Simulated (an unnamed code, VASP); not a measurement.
**BP in two plane-wave programs**

Aim: how closely do two programs agree when they are given the same cell, functional and k mesh?

Program: the unnamed code. Level of theory: plane waves, with VASP 6.6.1 beside it; single point at PBEsol, single point at LDA and single point at r2SCAN. Results are calculated unless marked as measured.

**1. Starting point**

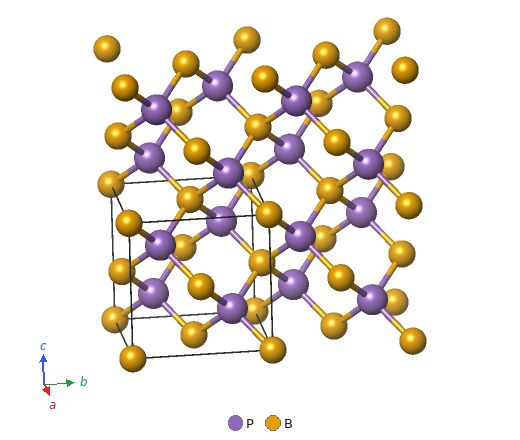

The cell as given, slightly off an axis (phosphorus purple, boron orange). 1×2×2 cells are drawn. This picture shows the conventional cell, with its axes. Bonds to atoms that aren't drawn are left out. Some periodic images of atoms are drawn too.

**2. The unnamed code: single point, PBEsol**

The unnamed code runs on its default PAW (the set named soft_2) files.

With cell and atoms fixed, the geometry can't cause a difference; cores, projectors, grids and the points listed under the comparison can.

The input, input.yaml:

```yaml
crystal:
  lattice:
    - [0.0, 2.269, 2.269]
    - [2.269, 0.0, 2.269]
    - [2.269, 2.269, 0.0]
  atoms:
    - { symbol: P, position: [0.75, 0.75, 0.75] }
    - { symbol: B, position: [0.0, 0.0, 0.0] }
hamiltonian:
  xc: pbesol
  pseudopotentials: { kind: paw }
kpoints:
  mp_grid: { grid: [8, 8, 8] }
scf:
  occupations: { method: gaussian, width: 0.05 }
  n_extra_bands: 4
output:
  forces: true
  stress: true
  eigenvalues: true
```

Run with:

```console
$ dft run input.yaml --threads 2 --pin off --max-ram 4608MiB --backend cpu --events-out ev --progress --plain --runs-dir out
```

Numbers of over 12 decimals in the logs are rounded to 6 here.

Output:

```text
scf.n_extra_bands = 4 over 4 filled bands (N_el = 8.0): the run solves 8 bands
Engine: dft, aarch64-unknown-linux-gnu
Pseudopotentials: kind: paw
Pseudopotential: P, paw, valence charge 5, recommended cutoff 420 eV (normal), P.paw
Pseudopotential: B, paw, valence charge 3, recommended cutoff 420 eV (normal), B.paw
Functional definition: PBEsol
  exchange = pbesol_x
  correlation = pbesol_c
Crystal: 2 atoms, lattice volume = 23.363 Å³
Basis set: ecut = 420 eV, 459 PW (Γ), exchange–correlation on 48×48×48 points (8 copies of the dense FFT grid, shifted against one another)
Bands: 8, of which v1, the nominal top of the filled ones, is band 4 counted from 1 (3 counted from 0)
Symmetry: 24 space group operations
Space group: F-43m (ITA 216), of the structure as read, at distance tolerance 2.9e-5 Å
k-points: 29 of 512 (time reversal used)
Non-local potential: P, projectors of the file, l = 0: 2, l = 1: 2, l = 2: 2
Non-local potential: B, projectors of the file, l = 0: 2, l = 1: 2, l = 2: 1
PAW form: soft (Blöchl's): semilocal exchange-correlation on the pseudo side does not see the compensation charge
PAW frozen core: P, regenerated for the run's functional, and the local potential with it (the file was generated under x = pbe(κ = 0.804, μ = 0.219515), c = pbe(β = 0.066725))
PAW frozen core: B, regenerated for the run's functional, and the local potential with it (the file was generated under x = pbe(κ = 0.804, μ = 0.219515), c = pbe(β = 0.066725))
PAW one-centre angular grid: P, 110 points (default); XC on 64 Gauss nodes
PAW one-centre angular grid: B, 110 points (default); XC on 64 Gauss nodes
Initial density: superposition of atomic densities (neutral atoms: chi_scale 0, normalization atom), corrected by the library's trained network
Initial wavefunctions: pseudopotential atomic-orbital guess
Functional: x = pbesol(κ = 0.804, μ = 0.123457), c = pbesol(β = 0.046)
SCF iter   1: F=—  HF=-893.586871 eV  |F-HF|=—  |Δ(HF+E_count)|=         —  Δρ=4.48e-3  dr2=5.82e-3  ethr=1.77e-3  ⟨swp⟩=6.2  Hψ=2135  notcnv=0
preconditioner: auto → none  [insulator: Δε(μ)=1.134 eV  Ē_g=12.749 eV  σ=0.050 eV  W_gap=1.00  n_scr=0 (ndim 8)  ℏωp=21.7 eV  f_vac=0.000  D(μ)=0.00/eV (n_scr^D=0)  ε∞_Penn≈3.9]
SCF iter   2: F=—  HF=-893.585544 eV  |F-HF|=—  |Δ(HF+E_count)|=   1.33e-3  Δρ=1.61e-3  dr2=6.59e-4  ethr=7.27e-5  ⟨swp⟩=2.0  Hψ=542  notcnv=0
SCF iter   3: F=—  HF=-893.585391 eV  |F-HF|=—  |Δ(HF+E_count)|=   1.53e-4  Δρ=5.25e-4  dr2=5.82e-5  ethr=8.24e-6  ⟨swp⟩=2.4  Hψ=347  notcnv=0
SCF iter   4: F=—  HF=-893.585389 eV  |F-HF|=—  |Δ(HF+E_count)|=   1.93e-6  Δρ=1.25e-4  dr2=1.94e-6  ethr=7.27e-7  ⟨swp⟩=2.1  Hψ=348  notcnv=0
SCF iter   5: F=—  HF=-893.585390 eV  |F-HF|=—  |Δ(HF+E_count)|=   1.02e-6  Δρ=3.16e-5  dr2=2.99e-7  ethr=2.43e-8  ⟨swp⟩=2.3  Hψ=337  notcnv=0
SCF iter   6: F=-893.585390 eV  HF=-893.585390 eV  |F-HF|=2.14e-8  |Δ(HF+E_count)|=   8.76e-8  Δρ=1.02e-5  dr2=2.96e-8  ethr=1.25e-9  ⟨swp⟩=5.2  Hψ=1168  notcnv=0
SCF 1 converged in 6 iterations: F = -893.585390 eV  dr2 = 2.96e-8
  greatest PAW one-centre occupation: 0.771 electrons in one spin orbital (limit 2), on the P atom at site 0 (counted from 0), in its partial waves of l = 0
SCF converged after 6 iterations
Free energy (F): -893.585390 eV
Harris-Foulkes:  -893.585390 eV  (|F-HF|=2.14e-8)
Internal energy: -893.585390 eV  (E = F + TS)
E sigma→0 (E₀):  -893.585390 eV
Fermi energy:    9.807263 eV
--- Per-component energies (eV) ---
  E_band       = 21.690706
  E_kinetic    = 121.394765
  E_local      = -67.692719  (includes V_loc(G=0)·N_el)
  E_nonlocal   = 45.204629
  E_hartree    = 16.739141
  E_xc         = -94.183000
  E_vxc        = -100.349708  (∫ρ·V_xc dr)
  E_paw        = -629.617495  (= ΣΔE_a)
  E_vpaw       = -10.344360  (= ΣTr[D̂ρ^β])
  E_aug_tail   = 0.000000  (compensation charges beyond the density's cutoff)
  E_ewald      = -285.491518
  E_core_change = 0.060807  (= ΣΔE_core)
  E_smearing   = -0.000000  (= −TS)
  E_closure    = 0.000000  (closes the sum)
  Σ components = -893.585390   (vs F -893.585390, Δ=0.00e0)
--- Forces (eV/Å), atoms counted from 1 ---
  atom   1  P      0.00000000     0.00000000     0.00000000
  atom   2  B     -0.00000000     0.00000000    -0.00000000
  max |Σ_I F_I| component: 3.15e-16 eV/Å
--- Stress (GPa, compression-positive) ---
       -1.942973       0.000000      -0.000000
        0.000000      -1.942973       0.000000
       -0.000000       0.000000      -1.942973
  P = ⅓ Tr σ = -1.9430 GPa (-19.430 kbar)
--- Band table (eV; the first three rows and the last of 29) ---
  k-point 0: bands = ["-6.2619", "9.2246", "9.2246", "9.2246", "12.5865", "12.5865", "12.5865", "16.5645"]
  k-point 1: bands = ["-5.9802", "7.3592", "8.7936", "8.7936", "13.1106", "13.1798", "13.1798", "17.3468"]
  k-point 2: bands = ["-5.1531", "4.3547", "8.1031", "8.1031", "13.1682", "13.9411", "13.9411", "18.7447"]
  k-point 28: bands = ["-1.1054", "1.1763", "3.4897", "3.6937", "14.4506", "15.8563", "16.4066", "16.6289"]
```

Wall time 0.99 s (2 threads of Arm Neoverse N1, shared host); peak memory 0.24 GiB; 1.6 s of CPU time.

The column dr2 measures how far the density is from self-consistency, as an energy; F and HF (Harris–Foulkes) agree once it is small.

The run ends at a pressure of -1.94 GPa.

**3. VASP: single point, PBEsol**

The same cell, functional, mesh and smearing now go to VASP, with its own data sets and cutoff.

Lines of VASP's logs that name or quote its potential files are left out.

The input, INCAR:

```
SYSTEM = BP
PREC = Accurate
ENCUT = 420
EDIFF = 1E-05
NELM = 100
ISMEAR = 0
SIGMA = 0.05
LREAL = .FALSE.
ALGO = Normal
GGA = PS
NBANDS = 10
LORBIT = 11
LWAVE = .FALSE.
LCHARG = .FALSE.
KPAR = 4
```

The input, POSCAR:

```
BP
1.0
    0.0000000000      2.2690000000      2.2690000000
    2.2690000000      0.0000000000      2.2690000000
    2.2690000000      2.2690000000      0.0000000000
P B
1 1
Direct
    0.7500000000      0.7500000000      0.7500000000
    0.0000000000      0.0000000000      0.0000000000
```

The input, KPOINTS:

```
Automatic mesh
0
Gamma
8 8 8
0 0 0
```

The projector-augmented-wave data sets are P and B (PBE family, release 64).

Run with:

```console
$ mpirun -np 4 vasp_std
```

Output:

```text
[banner, memory and clock lines left out]
running    4 mpi-ranks, on    1 nodes
 distrk:  each k-point on    1 cores,    4 groups
 distr:  one band on    1 cores,    1 groups

 POSCAR found type information on POSCAR P B
 POSCAR found :  2 types and       2 ions
|                                                                             |
|               ----> ADVICE to this user running VASP <----                  |
|                                                                             |
|     You enforced a specific xc type in the INCAR file but a different       |
|     [... a line on the potential file left out ...]
|     I HOPE YOU KNOW WHAT YOU ARE DOING!                                     |
|                                                                             |

 LDA part: xc-table for (Slater+PW92), standard interpolation
 POSCAR, INCAR and KPOINTS ok, starting setup
 FFT: planning ... GRIDC
 FFT: planning ... GRID_SOFT
 FFT: planning ... GRID
 WAVECAR not read
 entering main loop
       N       E                     dE             d eps       ncg     rms          rms(c)
DAV:   1     0.575352053962E+01    0.57535E+01   -0.35875E+03   588   0.609E+02
DAV:   2    -0.139536608615E+02   -0.19707E+02   -0.19116E+02   818   0.101E+02
DAV:   3    -0.143771259042E+02   -0.42347E+00   -0.42284E+00   706   0.140E+01
DAV:   4    -0.143788527621E+02   -0.17269E-02   -0.17267E-02   730   0.105E+00
DAV:   5    -0.143788615053E+02   -0.87432E-05   -0.87433E-05   672   0.660E-02    0.702E+00
DAV:   6    -0.137779902971E+02    0.60087E+00   -0.13439E+00   642   0.528E+00    0.377E+00
DAV:   7    -0.136789951592E+02    0.98995E-01   -0.24396E-01   730   0.260E+00    0.121E+00
DAV:   8    -0.136695185327E+02    0.94766E-02   -0.27230E-02   682   0.946E-01    0.178E-01
DAV:   9    -0.136696445247E+02   -0.12599E-03   -0.66169E-04   662   0.187E-01    0.997E-02
DAV:  10    -0.136697067269E+02   -0.62202E-04   -0.12287E-04   682   0.699E-02    0.223E-02
DAV:  11    -0.136697104750E+02   -0.37481E-05   -0.43578E-06   392   0.142E-02
   1 F= -.13669710E+02 E0= -.13669710E+02  d E =-.315788E-18
```

OUTCAR, selected parts (step 3):

```text
ion  position               nearest neighbor table
   1  0.750  0.750  0.750-   2 1.97   2 1.97   2 1.97   2 1.97
   2  0.000  0.000  0.000-   1 1.97   1 1.97   1 1.97   1 1.97

  LATTYP: Found a face centered cubic cell.
 ALAT       =     4.5380000000

 Subroutine GETGRP returns: Found 24 space group operations
 (whereof 24 operations were pure point group operations)

The static configuration has the point symmetry T_d .

 Found     29 irreducible k-points:

   k-points           NKPTS =     29   k-points in BZ     NKDIM =     29   number of bands    NBANDS=     10

   dimension x,y,z NGX =    24 NGY =   24 NGZ =   24
   dimension x,y,z NGXF=    48 NGYF=   48 NGZF=   48

   ENCUT  =  420.0 eV  30.87 Ry    5.56 a.u.   5.36  5.36  5.36*2*pi/ulx,y,z

   NELECT =       8.0000    total number of electrons

 k-points in reciprocal lattice and weights: Automatic mesh
   0.00000000  0.00000000  0.00000000       0.002
   0.12500000  0.00000000  0.00000000       0.016
   0.25000000  0.00000000  0.00000000       0.016
   0.37500000  0.00000000  0.00000000       0.016
   0.50000000  0.00000000  0.00000000       0.008
   0.12500000  0.12500000  0.00000000       0.012
   0.25000000  0.12500000  0.00000000       0.047
   0.37500000  0.12500000  0.00000000       0.047
   0.50000000  0.12500000  0.00000000       0.047
[...]
-0.37500000  0.50000000  0.12500000       0.023
  -0.25000000  0.50000000  0.25000000       0.012

 average (electrostatic) potential at core
       1 -81.1727       2 -24.8735

 E-fermi :   7.6976

 k-point     1 :       0.0000    0.0000    0.0000
  band No.  band energies     occupation
      1      -8.0922      2.00000
      2       7.4065      2.00000
      3       7.4065      2.00000
      4       7.4065      2.00000
      5      10.7626      0.00000
      6      10.7626      0.00000
      7      10.7626      0.00000
      8      14.7491      0.00000
      9      18.6479      0.00000
    ...

 k-point     2 :       0.1250    0.0000    0.0000
  band No.  band energies     occupation
      1      -7.8103      2.00000
      2       5.5355      2.00000
      3       6.9732      2.00000
      4       6.9732      2.00000
      5      11.2944      0.00000
      6      11.3596      0.00000
      7      11.3596      0.00000
      8      15.5304      0.00000
      9      18.5771      0.00000
    ...

 k-point     3 :       0.2500    0.0000    0.0000
  band No.  band energies     occupation
      1      -6.9826      2.00000
      2       2.5278      2.00000
      3       6.2804      2.00000
      4       6.2804      2.00000
      5      11.3569      0.00000
      6      12.1262      0.00000
      7      12.1262      0.00000
      8      16.9274      0.00000
      9      18.3057      0.00000
    ...

  Total       -0.2581524     -0.2581524     -0.2581524      0.0000000      0.0000000      0.0000000
  in kB      -17.7032637    -17.7032637    -17.7032637      0.0000000      0.0000000      0.0000000
  external PRESSURE =     -17.7032637 kB  Pullay stress =       0.0000000 kB

  energy-cutoff  :      420.00
  volume of cell :       23.36
      direct lattice vectors                 reciprocal lattice vectors
     0.000000000  2.269000000  2.269000000    -0.220361393  0.220361393  0.220361393
     2.269000000  0.000000000  2.269000000     0.220361393 -0.220361393  0.220361393
     2.269000000  2.269000000  0.000000000     0.220361393  0.220361393 -0.220361393

 POSITION                                       TOTAL-FORCE (eV/Angst)
 -----------------------------------------------------------------------------------
      3.40350      3.40350      3.40350        -0.000000     -0.000000     -0.000000
      0.00000      0.00000      0.00000         0.000000      0.000000      0.000000
 -----------------------------------------------------------------------------------
    total drift:                               -0.000000     -0.000000     -0.000000

  FREE ENERGIE OF THE ION-ELECTRON SYSTEM (eV)
  ---------------------------------------------------
  free  energy   TOTEN  =       -13.6697104750 eV

  energy  without entropy=      -13.6697104750  energy(sigma->0) =      -13.66971048

 total charge
# of ion       s       p       d       tot
------------------------------------------
    1        0.989   1.570   0.000   2.559
    2        0.663   1.268   0.000   1.931
--------------------------------------------------
tot          1.653   2.838   0.000   4.491

[... 3 further parts left out ...]
```

The run ends at a pressure of -1.77 GPa.

**4. Side by side**

Known differences besides the PAW data sets themselves: the unnamed code makes its cores anew for this functional, VASP keeps those of its PBE data sets; VASP leaves aspherical gradient terms in its spheres out (LASPH is not set), the unnamed code keeps them. Total energies have different zeros and are not compared.

Both answers:

```
              quantity  unnamed  VASP  difference
        pressure (GPa)   -1.94  -1.77       -0.17
gap on the k mesh (eV)   1.167  1.163      +0.004
```

The unnamed code's pressure holds a Pulay correction of 0.13 GPa; VASP's holds none.

**5. What moves the difference**

An all-electron run, which needs no data sets, serves as referee.

| run | difference in gap on the k mesh (eV) |
| --- | --- |
| as above | 0.0041 |
| unnamed code's all-electron LAPW method | 0.0066 |

The further unnamed-code run took 4.8 s on 2 threads of Arm Neoverse N1, shared host.

**6. The unnamed code: single point, LDA**

A single point gives forces, pressure and levels at one fixed geometry, so differences don't come from the geometry; what else differs is listed under the comparison. The cell compared in this pair holds 22.29 Å³, against 23.36 Å³ for the pair before.

The cell is a member of a volume series, scaled by 0.985 from a relaxed one, so a pressure remains.

input.yaml, the sections that differ from step 2:

```yaml
crystal:
  lattice:
    - [0.0, 2.23356007, 2.23356007]
    - [2.23356007, 0.0, 2.23356007]
    - [2.23356007, 2.23356007, 0.0]
  atoms:
    - { symbol: P, position: [0.75, 0.75, 0.75] }
    - { symbol: B, position: [0.0, 0.0, 0.0] }
hamiltonian:
  xc: lda
  pseudopotentials: { kind: paw }
scf:
  occupations: { method: gaussian, width: 0.03 }
  n_extra_bands: 4
# kpoints, output: as in step 2
```

Run with:

```console
$ dft run input.yaml --threads 2 --pin off --max-ram 4608MiB --backend cpu --events-out ev --progress --plain --runs-dir out
```

Output:

```text
[...]
Crystal: 2 atoms, lattice volume = 22.286 Å³
Basis set: ecut = 420 eV, 411 PW (Γ)
Bands: 8, of which v1, the nominal top of the filled ones, is band 4 counted from 1 (3 counted from 0)
Symmetry: 24 space group operations
[...]
k-points: 29 of 512 (time reversal used)
[...]
Free energy (F): -876.632605 eV
[...]
Internal energy: -876.632605 eV  (E = F + TS)
E sigma→0 (E₀):  -876.632605 eV
Fermi energy:    10.291946 eV
[...]
--- Stress (GPa, compression-positive) ---
        2.846474       0.000000      -0.000000
        0.000000       2.846474       0.000000
        0.000000       0.000000       2.846474
  P = ⅓ Tr σ = 2.8465 GPa (28.465 kbar)
--- Band table (eV; the first three rows and the last of 29) ---
[...]
[key lines of the parts left out:]
SCF converged after 6 iterations
```

The job ended after 0.93 s (2 threads; peak memory 0.23 GiB; 1.4 s of CPU time).

The run ends at a pressure of 2.85 GPa.

**7. VASP: single point, LDA**

The same cell, functional (in two slightly different forms), mesh and smearing now go to VASP, with its own data sets and cutoff.

The input asks for a relaxation, which ended at its first step since no free force or stress exceeded the threshold; so it serves as a single point.

The input, INCAR:

```
SYSTEM = BP
PREC = Accurate
ENCUT = 500
EDIFF = 1E-06
NELM = 100
ISMEAR = 0
SIGMA = 0.03
LREAL = .FALSE.
ALGO = Normal
GGA = CA
NBANDS = 10
LORBIT = 11
LWAVE = .FALSE.
LCHARG = .FALSE.
KPAR = 4
IBRION = 2
NSW = 30
ISIF = 4
EDIFFG = -0.01
```

The input, POSCAR:

```
BP
1.0
    0.0000000000      2.2335600709      2.2335600709
    2.2335600709      0.0000000000      2.2335600709
    2.2335600709      2.2335600709      0.0000000000
P B
1 1
Direct
    0.7500000000      0.7500000000      0.7500000000
    0.0000000000      0.0000000000      0.0000000000
```

KPOINTS is that of step 3.

PAW data sets: P and B (LDA family, release 64).

Run with:

```console
$ mpirun -np 4 vasp_std
```

Output:

```text
[banner, memory and clock lines left out]
running    4 mpi-ranks, on    1 nodes
[...]
LDA part: xc-table for (Slater(with rela. corr.)+CA(PZ))
 , standard interpolation
 POSCAR, INCAR and KPOINTS ok, starting setup
[...]
entering main loop
       N       E                     dE             d eps       ncg     rms          rms(c)
DAV:   1     0.591083624199E+01    0.59108E+01   -0.38592E+03   580   0.693E+02
DAV:   2    -0.148740359941E+02   -0.20785E+02   -0.19748E+02   786   0.108E+02
DAV:   3    -0.153323066426E+02   -0.45827E+00   -0.45771E+00   716   0.153E+01
DAV:   4    -0.153339139526E+02   -0.16073E-02   -0.16071E-02   708   0.104E+00
[...]
DAV:  10    -0.143940693259E+02    0.36397E-05   -0.13755E-04   652   0.711E-02    0.342E-02
DAV:  11    -0.143940711824E+02   -0.18564E-05   -0.69618E-06   700   0.141E-02    0.384E-02
DAV:  12    -0.143940708642E+02    0.31820E-06   -0.17812E-06   370   0.629E-03
   1 F= -.14394071E+02 E0= -.14394071E+02  d E =-.143941E+02
[...]
reached required accuracy - stopping structural energy minimisation
```

Parts of OUTCAR (step 7):

```text
  Total        0.3802849      0.3802849      0.3802849     -0.0000000     -0.0000000      0.0000000
  in kB       27.3398886     27.3398886     27.3398886     -0.0000000     -0.0000000      0.0000000
  external PRESSURE =      27.3398886 kB  Pullay stress =       0.0000000 kB

 POSITION                                       TOTAL-FORCE (eV/Angst)
 -----------------------------------------------------------------------------------
      3.35034      3.35034      3.35034        -0.000000      0.000000     -0.000000
      0.00000      0.00000      0.00000         0.000000     -0.000000      0.000000
 -----------------------------------------------------------------------------------
    total drift:                                0.000000      0.000000     -0.000000

  FREE ENERGIE OF THE ION-ELECTRON SYSTEM (eV)
  ---------------------------------------------------
  free  energy   TOTEN  =       -14.3940708642 eV

  energy  without entropy=      -14.3940708642  energy(sigma->0) =      -14.39407086

 reached required accuracy - stopping structural energy minimisation

[... 1 part as in an earlier step ...]

[... 2 further parts left out ...]
[key lines of the parts left out:]
E-fermi :   8.1514
```

**8. Comparison**

What differs besides the data sets and the points named for the pairs above, as far as they apply: the two LDA forms differ slightly; the cutoff is 420 eV in the unnamed code and 500 eV in VASP; the unnamed code makes its cores anew for this functional, VASP keeps those of its LDA data sets. Total energies have different zeros and are not compared.

Compared:

| quantity | unnamed code | VASP | difference |
| --- | --- | --- | --- |
| pressure (GPa) | 2.85 | 2.73 | +0.11 |
| gap on the k mesh (eV) | 1.167 | 1.168 | -0.001 |

The unnamed code's pressure holds a Pulay correction of 0.18 GPa; VASP's holds none.

**9. Looking for the cause**

An all-electron run, which needs no data sets, serves as referee.

```
                              run  difference in gap on the k mesh (eV)
                         as above                               -9.8e-4
The unnamed code's all-electron LAPW method                                0.0016
```

The further unnamed-code run took 4.6 s on 2 threads of Arm Neoverse N1, shared host.

(Part 1 of 2 ends here.)

[Lines on the potential files, build, host, timing and source positions are cut from VASP's logs without a mark.]

[Logs are printed without paths, hosts, clocks, repeated set-up lines and the standing remarks that a program may print on its own settings, such as how far it seeks lower states.]

[Hosts, paths, dates, database ids (printed as entryN), source tags and the programs' standing remarks are cut or masked in the printed files.]
